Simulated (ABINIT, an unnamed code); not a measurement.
## H (I4/mmm): elastic constants by linear response

Wanted: the second derivatives of the energy of H (I4/mmm) by strain, field and displacement.

Program: ABINIT 10.8.3. Level of theory: DFT LDA, scalar-relativistic, plane waves, PseudoDojo norm-conserving pseudopotentials. Results are calculated unless marked as measured.

### Step 1. The structure

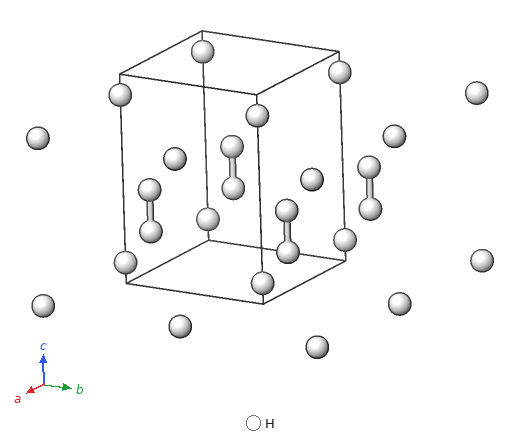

The starting structure, seen slightly off an axis (hydrogen white). 2×2×1 cells are drawn. This picture shows the conventional cell, with its axes. Bonds to atoms that aren't drawn are left out. Some periodic images of atoms are drawn too.

### Step 2. Relaxation

The harmonic expansion starts where the forces on the atoms vanish, and stress shifts the frequencies, so cell and atoms are relaxed with tight thresholds.

The starting cell comes from a relaxation made beforehand in the unnamed code (LDA, PseudoDojo NC).

relax.abi

```
# relaxation
ionmov 2
optcell 2
dilatmx 1.08
ntime 40
tolmxf 1.0d-05
tolvrs 1.0d-14
prtwf 0
prtden 0
chksymtnons 0

# basis, mesh and filling
ecut 31.0
ecutsm 0.5
ngkpt 10 10 10
nshiftk 1
shiftk 0.0 0.0 0.0
istwfk *1
occopt 1
nband 1
nstep 100
diemac 9.0
prtebands 0
prtgsr 0
useylm 1

# cell and atoms
acell 5.243133092 5.243133092 5.243133092
rprim 
    -0.5076560768 0.5076560768 0.6961110653
    0.5076560768 -0.5076560768 0.6961110653
    0.5076560768 0.5076560768 -0.6961110653
ntypat 1
znucl 1
natom 2
typat 1 1
xred 
    0.9003198833 0.9003198833 0.0
    0.0996801167 0.0996801167 0.0
pp_dirpath "./pseudo"
pseudos "H.upf"
```

Run with:

```console
$ OMP_NUM_THREADS=1 mpirun -n 2 abinit relax.abi > relax.log
```

Numbers of over 12 decimals in the logs are rounded to 6 here.

relax.abo, the main output file:

```text
[banners, grids, parts of the stress and lines that vanish by symmetry left out]
- input  file    -> relax.abi
- output file    -> relax.abo
- root for input  files -> relaxi
[...]
Symmetries : space group I4/m m m (#139); Bravais tI (body-center tetrag.)
[...]
mpw =        1090          nfft =       27000          nkpt =         102
[...]
== DATASET  1 ==================================================================
[...]
cutoff_energies: {ecut:  31.0, pawecutdg:  -1.0, }
[...]
ETOT  1  -1.136806    -1.137E+00 5.405E-05 2.633E+01
 ETOT  2  -1.141602    -4.796E-03 7.580E-09 1.048E-01
 ETOT  3  -1.141608    -5.800E-06 4.482E-08 7.202E-03
 ETOT  4  -1.141608    -3.714E-07 2.701E-09 2.040E-05
 ETOT  5  -1.141608    -3.985E-10 4.096E-12 1.842E-07
[...]
At SCF step    9       vres2   =  6.19E-17 < tolvrs=  1.00E-14 =>converged.
[...]
sigma(1 1)=  3.61057175E-07  sigma(3 2)=  0.00000000E+00
  sigma(2 2)=  3.61057175E-07  sigma(3 1)=  0.00000000E+00
  sigma(3 3)= -2.73355118E-07  sigma(2 1)=  0.00000000E+00
[...]
convergence: {deltae:  6.439E-15, res2:  6.192E-17, residm:  1.064E-20, diffor: null, }
etotal    :  -1.14160814E+00
[...]
ETOT  1  -1.141608    -1.142E+00 3.991E-11 3.704E-07
[...]
At SCF step    5       vres2   =  2.82E-15 < tolvrs=  1.00E-14 =>converged.
[...]
sigma(1 1)=  3.55809722E-07  sigma(3 2)=  0.00000000E+00
  sigma(2 2)=  3.55809722E-07  sigma(3 1)=  0.00000000E+00
  sigma(3 3)=  1.54037147E-07  sigma(2 1)=  0.00000000E+00
[...]
convergence: {deltae: -2.776E-14, res2:  2.820E-15, residm:  7.133E-20, diffor: null, }
etotal    :  -1.14160814E+00
[...]
ETOT  1  -1.141608    -1.142E+00 5.568E-10 8.008E-07
[...]
At SCF step    6       vres2   =  8.64E-17 < tolvrs=  1.00E-14 =>converged.
[...]
sigma(1 1)=  3.43607118E-07  sigma(3 2)=  0.00000000E+00
  sigma(2 2)=  3.43607118E-07  sigma(3 1)=  0.00000000E+00
  sigma(3 3)=  3.82403873E-07  sigma(2 1)=  0.00000000E+00
[...]
convergence: {deltae:  3.619E-14, res2:  8.637E-17, residm:  5.886E-21, diffor: null, }
etotal    :  -1.14160814E+00
[...]
ETOT  1  -1.141608    -1.142E+00 2.981E-10 7.686E-06
[...]
At SCF step    6       vres2   =  5.56E-16 < tolvrs=  1.00E-14 =>converged.
[...]
sigma(1 1)=  3.05727832E-07  sigma(3 2)=  0.00000000E+00
  sigma(2 2)=  3.05727832E-07  sigma(3 1)=  0.00000000E+00
  sigma(3 3)=  6.43458154E-07  sigma(2 1)=  0.00000000E+00
[...]
convergence: {deltae:  3.997E-14, res2:  5.561E-16, residm:  3.371E-20, diffor: null, }
etotal    :  -1.14160815E+00
[...]
ETOT  1  -1.141608    -1.142E+00 2.737E-10 4.661E-05
[...]
At SCF step    6       vres2   =  2.56E-15 < tolvrs=  1.00E-14 =>converged.
[...]
sigma(1 1)=  2.17572613E-07  sigma(3 2)=  0.00000000E+00
  sigma(2 2)=  2.17572613E-07  sigma(3 1)=  0.00000000E+00
[...]
convergence: {deltae:  6.217E-15, res2:  2.562E-15, residm:  1.177E-19, diffor: null, }
etotal    :  -1.14160815E+00
[...]
ETOT  1  -1.141608    -1.142E+00 3.906E-08 1.077E-04
[...]
At SCF step    6       vres2   =  4.52E-15 < tolvrs=  1.00E-14 =>converged.
[...]
convergence: {deltae:  1.954E-14, res2:  4.522E-15, residm:  2.234E-19, diffor: null, }
etotal    :  -1.14160816E+00
[...]
ETOT  1  -1.141608    -1.142E+00 5.973E-10 5.875E-05
[...]
At SCF step    6       vres2   =  1.60E-15 < tolvrs=  1.00E-14 =>converged.
[...]
sigma(2 2)=  3.40628108E-09  sigma(3 1)=  0.00000000E+00
  sigma(3 3)=  3.36417338E-07  sigma(2 1)=  0.00000000E+00
[...]
convergence: {deltae: -2.487E-14, res2:  1.599E-15, residm:  1.087E-19, diffor: null, }
etotal    :  -1.14160817E+00
[...]
ETOT  1  -1.141608    -1.142E+00 3.422E-12 1.901E-06
[...]
ETOT  5  -1.141608     1.354E-14 7.059E-19 2.922E-14
 ETOT  6  -1.141608    -1.332E-14 3.017E-21 8.186E-17
 At SCF step    6       vres2   =  8.19E-17 < tolvrs=  1.00E-14 =>converged.
[...]
sigma(1 1)= -8.99726333E-09  sigma(3 2)=  0.00000000E+00
  sigma(2 2)= -8.99726333E-09  sigma(3 1)=  0.00000000E+00
  sigma(3 3)=  5.81783905E-08  sigma(2 1)=  0.00000000E+00
[...]
convergence: {deltae: -1.332E-14, res2:  8.186E-17, residm:  3.017E-21, diffor: null, }
etotal    :  -1.14160817E+00
[...]
At Broyd/MD step   8, gradients are converged :
[...]
sigma(1 1)= -8.99726333E-09  sigma(3 2)=  0.00000000E+00
  sigma(2 2)= -8.99726333E-09  sigma(3 1)=  0.00000000E+00
  sigma(3 3)=  5.81783905E-08  sigma(2 1)=  0.00000000E+00
[...]
- sigma(1 1)= -2.64708626E-04  sigma(3 2)=  0.00000000E+00
- sigma(2 2)= -2.64708626E-04  sigma(3 1)=  0.00000000E+00
- sigma(3 3)=  1.71166734E-03  sigma(2 1)=  0.00000000E+00
[...]
fcart     -2.3270371667E-22 -2.3270371667E-22  4.8456203129E-06
           strten     -8.9972633328E-09 -8.9972633328E-09  5.8178390472E-08
================================================================================

[key lines of the parts left out:]
pressure_GPa:  -3.9408E-04
Total energy (etotal) [Ha]= -1.14160816690516E+00
```

It took 21 s on 2 MPI ranks of Arm Neoverse N1, shared host.

Little changed from the start: no atom moved by 0.005 Å and no cell edge by 0.1 %.

Numbers from this step:

* volume per atom: 7.652 Å³
* pressure: -3.94e-4 GPa

### Step 3. Self-consistent run for the response

First-order wavefunctions inherit every error of the ground state, hence the very tight tolvrs. ecutsm smooths the kinetic energy at the cutoff, which the strain response needs since the basis changes with the cell.

gs.abi

```
# ground state
tolvrs 1.0d-16
prtden 1
prtwf 1

# basis, mesh and filling
ecut 31.0
ecutsm 0.5
ngkpt 12 12 12
nshiftk 1
shiftk 0.0 0.0 0.0
istwfk *1
occopt 1
nband 1
nstep 100
diemac 9.0
prtebands 0
prtgsr 0
useylm 1

# cell and atoms
acell 5.240713062 5.240713062 5.240713062
rprim 
    -0.5076069232 0.5076069232 0.6961827513
    0.5076069232 -0.5076069232 0.6961827513
    0.5076069232 0.5076069232 -0.6961827513
ntypat 1
znucl 1
natom 2
typat 1 1
xred 
    0.9002742729 0.9002742729 0.0
    0.0997257271 0.0997257271 0.0
pp_dirpath "./pseudo"
pseudos "H.upf"
```

Run with:

```console
$ OMP_NUM_THREADS=1 mpirun -n 2 abinit gs.abi > gs.log
```

gs.abo, the main output file:

```text
[banners, grids, parts of the stress and lines that vanish by symmetry left out]
- input  file    -> gs.abi
- output file    -> gs.abo
- root for input  files -> gsi
[...]
Symmetries : space group I4/m m m (#139); Bravais tI (body-center tetrag.)
[...]
mpw =         881          nfft =       27000          nkpt =         163
[...]
== DATASET  1 ==================================================================
[...]
cutoff_energies: {ecut:  31.0, pawecutdg:  -1.0, }
[...]
ETOT  1  -1.136809    -1.137E+00 6.820E-05 2.632E+01
 ETOT  2  -1.141602    -4.792E-03 1.135E-08 1.044E-01
 ETOT  3  -1.141607    -5.793E-06 4.507E-08 7.160E-03
 ETOT  4  -1.141608    -3.688E-07 2.509E-09 2.029E-05
 ETOT  5  -1.141608    -3.929E-10 3.802E-12 1.820E-07
 ETOT  6  -1.141608    -3.280E-12 3.946E-14 4.634E-10
 ETOT  7  -1.141608    -1.932E-14 2.167E-16 3.386E-12
 ETOT  8  -1.141608    -3.775E-14 1.655E-18 2.044E-14
 ETOT  9  -1.141608    -5.551E-15 1.116E-20 6.001E-17
 At SCF step    9       vres2   =  6.00E-17 < tolvrs=  1.00E-16 =>converged.
[...]
sigma(1 1)=  2.41252005E-07  sigma(3 2)=  0.00000000E+00
  sigma(2 2)=  2.41252005E-07  sigma(3 1)=  0.00000000E+00
  sigma(3 3)=  1.88259169E-07  sigma(2 1)=  0.00000000E+00
[...]
convergence: {deltae: -5.551E-15, res2:  6.001E-17, residm:  1.116E-20, diffor: null, }
etotal    :  -1.14160786E+00
[...]
sigma(1 1)=  2.41252005E-07  sigma(3 2)=  0.00000000E+00
  sigma(2 2)=  2.41252005E-07  sigma(3 1)=  0.00000000E+00
  sigma(3 3)=  1.88259169E-07  sigma(2 1)=  0.00000000E+00
[...]
- sigma(1 1)=  7.09787903E-03  sigma(3 2)=  0.00000000E+00
- sigma(2 2)=  7.09787903E-03  sigma(3 1)=  0.00000000E+00
- sigma(3 3)=  5.53877596E-03  sigma(2 1)=  0.00000000E+00
[...]
fcart     -4.2889288459E-23 -4.2889288459E-23  4.4431710234E-06
           strten      2.4125200470E-07  2.4125200470E-07  1.8825916855E-07
================================================================================

[key lines of the parts left out:]
pressure_GPa:  -6.5782E-03
```

The job ended after 5.4 s (2 MPI ranks; 11 s of CPU time).

Read from the output:

```yaml
pressure: -0.006578 GPa
```

The cell stands at -0.0066 GPa, close enough for phonons.

### Step 4. Empty bands

Empty bands on the ground state's density check that the gap assumed so far is there in this cell.

gap.abi

```
# empty bands on the ground state's density
iscf -2
getden_filepath "gso_DEN"
tolwfr 1.0d-12
nbdbuf 2
prtwf 0

# basis, mesh and filling
ecut 31.0
ecutsm 0.5
ngkpt 12 12 12
nshiftk 1
shiftk 0.0 0.0 0.0
istwfk *1
occopt 1
nband 5
nstep 100
diemac 9.0
prtebands 0
prtgsr 0
useylm 1

# cell and atoms
acell 5.240713062 5.240713062 5.240713062
rprim 
    -0.5076069232 0.5076069232 0.6961827513
    0.5076069232 -0.5076069232 0.6961827513
    0.5076069232 0.5076069232 -0.6961827513
ntypat 1
znucl 1
natom 2
typat 1 1
xred 
    0.9002742729 0.9002742729 0.0
    0.0997257271 0.0997257271 0.0
pp_dirpath "./pseudo"
pseudos "H.upf"
```

Run with:

```console
$ OMP_NUM_THREADS=1 mpirun -n 2 abinit gap.abi > gap.log
```

gap.abo, the main output file:

```text
[banners, grids, parts of the stress and lines that vanish by symmetry left out]
- input  file    -> gap.abi
- output file    -> gap.abo
- root for input  files -> gapi
[...]
Symmetries : space group I4/m m m (#139); Bravais tI (body-center tetrag.)
[...]
mpw =         881          nfft =       27000          nkpt =         163
[...]
== DATASET  1 ==================================================================
[...]
cutoff_energies: {ecut:  31.0, pawecutdg:  -1.0, }
[...]
-outvars: echo values of variables after computation
            acell      5.2407130620E+00  5.2407130620E+00  5.2407130620E+00 Bohr
================================================================================
```

Elapsed: 8.1 s, on 2 MPI ranks; 16 s of CPU time.

This step gave:

| Quantity | Value |
| --- | --- |
| gap on the k-mesh | 7.192 eV |

In this cell the gap on the mesh is 7.2 eV, indirect (smallest direct 7.7 eV), so fixed occupations hold.

### Step 5. Linear response at Γ

The derivative of the wavefunctions by k comes first, since the response to a field is built on it; then the field and the displacements that symmetry doesn't supply are solved at q = 0. Strain perturbations add the elastic tensor; with an inversion centre the piezoelectric one vanishes.

It reads the wavefunctions written in step 3.

dfpt_gamma.abi

```
ndtset 2

# common to the responses
getwfk_filepath "gso_WFK"
kptopt 2
nqpt 1
qpt 0.0 0.0 0.0
asr 0
chneut 0

# d/dk
rfelfd1 2
rfdir1 1 1 1
iscf1 -3
tolwfr1 1.0d-20

# displacements, field, strain
rfphon2 1
rfatpol2 1 2
rfdir2 1 1 1
rfelfd2 3
getddk2 1
rfstrs2 3
tolvrs2 1.0d-10
prtwf2 0

# basis, mesh and filling
ecut 31.0
ecutsm 0.5
ngkpt 12 12 12
nshiftk 1
shiftk 0.0 0.0 0.0
istwfk *1
occopt 1
nband 1
nstep 100
diemac 9.0
prtebands 0
prtgsr 0
useylm 1

# cell and atoms
acell 5.240713062 5.240713062 5.240713062
rprim 
    -0.5076069232 0.5076069232 0.6961827513
    0.5076069232 -0.5076069232 0.6961827513
    0.5076069232 0.5076069232 -0.6961827513
ntypat 1
znucl 1
natom 2
typat 1 1
xred 
    0.9002742729 0.9002742729 0.0
    0.0997257271 0.0997257271 0.0
pp_dirpath "./pseudo"
pseudos "H.upf"
```

Run with:

```console
$ OMP_NUM_THREADS=1 mpirun -n 2 abinit dfpt_gamma.abi > dfpt_gamma.log
```

dfpt_gamma.abo, the main output file:

```text
[banners, grids, parts of the stress and lines that vanish by symmetry left out]
- input  file    -> dfpt_gamma.abi
- output file    -> dfpt_gamma.abo
- root for input  files -> dfpt_gammai
[...]
DATASET    1 : space group I4/m m m (#139); Bravais tI (body-center tetrag.)
[...]
nfft =       27000          nkpt =         868
[...]
DATASET    2 : space group I4/m m m (#139); Bravais tI (body-center tetrag.)
[...]
nfft =       27000          nkpt =         868
[...]
== DATASET  1 ==================================================================
[...]
cutoff_energies: {ecut:  31.0, pawecutdg:  -1.0, }
[...]
-  1.00000   1.00000  180309                  znucl, zion, pspdat
[...]
Perturbation : derivative vs k along direction   1
[...]
-ETOT  1  -4.311204     -4.311E+00 2.342E+02 0.000E+00
 ETOT  2  -4.313329     -2.125E-03 3.187E-01 0.000E+00
 ETOT  3  -4.313329     -2.347E-07 5.710E-06 0.000E+00
 ETOT  4  -4.313329     -6.076E-11 2.584E-09 0.000E+00
 ETOT  5  -4.313329     -7.994E-15 2.816E-13 0.000E+00
[...]
At SCF step    7   max residual=  9.97E-21 < tolwfr=  1.00E-20 =>converged.
[...]
Perturbation : derivative vs k along direction   2
[...]
-ETOT  1  -4.311204     -4.311E+00 2.342E+02 0.000E+00
[...]
At SCF step    7   max residual=  9.97E-21 < tolwfr=  1.00E-20 =>converged.
[...]
Perturbation : derivative vs k along direction   3
[...]
-ETOT  1  -5.636304     -5.636E+00 8.866E+01 0.000E+00
[...]
At SCF step    7   max residual=  9.97E-21 < tolwfr=  1.00E-20 =>converged.
[...]
1        1       1.2119101494    0.0000000000
     1        2      -0.3211407888   -0.0000000000
     1        3      -0.6108449628    0.0000000000
     2        1      -0.3211407888   -0.0000000000
     2        2       1.2119101494    0.0000000000
     2        3      -0.6108449628   -0.0000000000
     3        1      -0.6108449628    0.0000000000
     3        2      -0.6108449628   -0.0000000000
     3        3       2.2796168948    0.0000000000
[...]
== DATASET  2 ==================================================================
[...]
cutoff_energies: {ecut:  31.0, pawecutdg:  -1.0, }
[...]
Perturbation : displacement of atom   1   along direction   1
[...]
-ETOT  1   4.382268     -2.794E+01 1.048E-01 7.171E+02
[...]
At SCF step    8       vres2   =  4.27E-11 < tolvrs=  1.00E-10 =>converged.
[...]
Perturbation : homogeneous electric field along direction   1
[...]
-ETOT  1  -17.164765954604     -1.716E+01 1.039E+00 1.426E+03
[...]
At SCF step    8       vres2   =  4.53E-12 < tolvrs=  1.00E-10 =>converged.
[...]
-ETOT  1  7.39634501084463E-02 -2.385E+00 3.638E+02 1.450E+02
[...]
At SCF step    8       vres2   =  2.58E-12 < tolvrs=  1.00E-10 =>converged.
[...]
-ETOT  1  7.39634526271142E-02 -2.385E+00 3.638E+02 1.450E+02
[...]
At SCF step    8       vres2   =  2.58E-12 < tolvrs=  1.00E-10 =>converged.
[...]
-ETOT  1  0.711485     -1.310E+00 1.797E+01 1.756E+01
[...]
At SCF step    7       vres2   =  1.60E-11 < tolvrs=  1.00E-10 =>converged.
[...]
-ETOT  1  2.52540896143992E-02 -8.921E-01 1.728E+02 4.199E+00
[...]
At SCF step    6       vres2   =  9.35E-12 < tolvrs=  1.00E-10 =>converged.
[...]
-ETOT  1  2.52540899928438E-02 -8.921E-01 1.728E+02 4.199E+00
[...]
At SCF step    6       vres2   =  9.35E-12 < tolvrs=  1.00E-10 =>converged.
[...]
-ETOT  1  1.23881378904847E-02 -1.323E+00 2.324E+02 1.120E+01
[...]
ETOT  5  1.14423837385863E-02 -1.090E-10 1.078E-12 4.560E-09
 ETOT  6  1.14423837384308E-02 -1.554E-13 1.334E-15 8.542E-12
 At SCF step    6       vres2   =  8.54E-12 < tolvrs=  1.00E-10 =>converged.
[...]
Dielectric tensor, in cartesian coordinates,
[...]
1    4   1    4         1.8743297476        -0.0000000000
   1    4   2    4         0.0000000000        -0.0000000000
   1    4   3    4        -0.0000000000        -0.0000000000
   2    4   1    4        -0.0000000000        -0.0000000000
   2    4   2    4         1.8743297476        -0.0000000000
   2    4   3    4        -0.0000000000        -0.0000000000
   3    4   1    4        -0.0000000000        -0.0000000000
   3    4   2    4        -0.0000000000        -0.0000000000
   3    4   3    4         2.2832094877        -0.0000000000
  Effective charges, in cartesian coordinates,
[...]
1    1   1    4         0.0000021092         0.0000000000
   2    1   1    4        -0.0000000000         0.0000000000
   3    1   1    4        -0.0000000000         0.0000000000
   1    2   1    4         0.0000021092         0.0000000000
   2    2   1    4        -0.0000000000         0.0000000000
[...]
Effective charges, in cartesian coordinates,
[...]
Rigid-atom elastic tensor , in cartesian coordinates,
[...]
Rigid-atom proper piezoelectric tensor, in cartesian coordinates,
[...]
2    4   2    6         0.0000000000         0.0000000000
   2    4   3    6         0.0000000000         0.0000000000
   3    4   1    5         0.0000000000         0.0000000000
   3    4   2    5         0.0000000000         0.0000000000
   3    4   3    5         0.0000000000         0.0000000000
   3    4   1    6         0.0000000000         0.0000000000
   3    4   2    6         0.0000000000         0.0000000000
   3    4   3    6         0.0000000000         0.0000000000
  Phonon wavevector (reduced coordinates) :  0.00000  0.00000  0.00000
 Phonon energies in Hartree :
[...]
Phonon frequencies in cm-1    :
- -2.977546E-01 -2.977542E-01  2.767900E-01  2.155174E+02  2.155174E+02
-  4.075369E+03
  Phonon at Gamma, with non-analyticity in the
[...]
Phonon energies in Hartree :
[...]
Phonon frequencies in cm-1    :
- -2.977546E-01 -2.977288E-01  2.767900E-01  2.155174E+02  2.155174E+02
-  4.075369E+03
  Phonon at Gamma, with non-analyticity in the
[...]
Phonon energies in Hartree :
[...]
Phonon frequencies in cm-1    :
- -2.977542E-01 -2.977292E-01  2.767900E-01  2.155174E+02  2.155174E+02
-  4.075369E+03
  Phonon at Gamma, with non-analyticity in the
[...]
Phonon energies in Hartree :
[...]
Phonon frequencies in cm-1    :
- -2.977546E-01 -2.977542E-01  2.767934E-01  2.155174E+02  2.155174E+02
-  4.075369E+03
[...]
fcart2     0.0000000000E+00  0.0000000000E+00  0.0000000000E+00
           strten2     0.0000000000E+00  0.0000000000E+00  0.0000000000E+00
================================================================================
```

Wall time 1.9 min (2 MPI ranks); 3.9 min of CPU time.

Read from the output:

```yaml
miss_of_the_charge_sum_rule: 4.22e-6 e
largest_acoustic_frequency_at_the_zone_centre_before_the_sum_rule: -0.3 cm⁻¹
highest_optical_zone_centre_mode_no_lo_to_term: 4075 cm⁻¹
lowest_optical_zone_centre_mode: 215.5 cm⁻¹
mean_high_frequency_dielectric_constant: 2.011
```

The Born charge (rows field, columns displacement), before the sum rule vanishes on all sites.

High-frequency dielectric tensor:

```
1.87 0.00 0.00
0.00 1.87 0.00
0.00 0.00 2.28
```

The acoustic modes at Γ come out as far as 0.3 cm⁻¹ from zero, where they should vanish, a small numerical error; the Born charges miss their sum rule by 4.2e-6 e, which is good.

[end of part 1 of 3]

[Host names and launcher messages were left out of these logs when they were recorded.]

[Logs are printed without paths, hosts, clocks, repeated set-up lines and the standing remarks that a program may print on its own settings, such as how far it seeks lower states.]

[Hosts, paths, dates, database ids (printed as entryN), source tags and the programs' standing remarks are cut or masked in the printed files.]
